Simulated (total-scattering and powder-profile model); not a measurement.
# Bi₂Se₃: G(r) from the crystal structure

Paraguanajuatite (Bi₂Se₃) in the trigonal space group R3̄m; a = 4.143 Å and c = 28.636 Å. The reduced pair distribution function G(r) below was computed from this structure for neutrons, with data up to Q = 25 Å⁻¹.

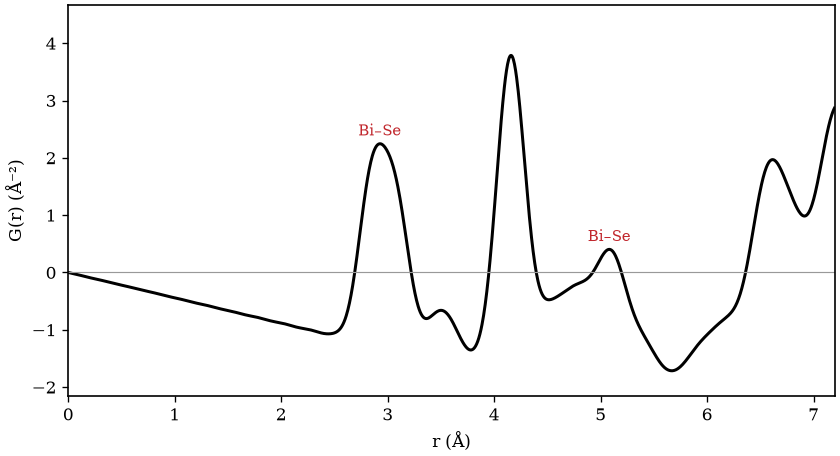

Bi–Se pairs make the first peak, at 2.93 Å. In the structure Bi has three Se neighbours at 2.85 Å. Bi–Se pairs at 3.07 Å lie under the same peak or beside it. Next come Se–Se pairs at 3.52 Å. Below the first distance there are no pairs, so G(r) falls along −4πρ₀r, here with ρ₀ = 0.035 atoms/Å³.
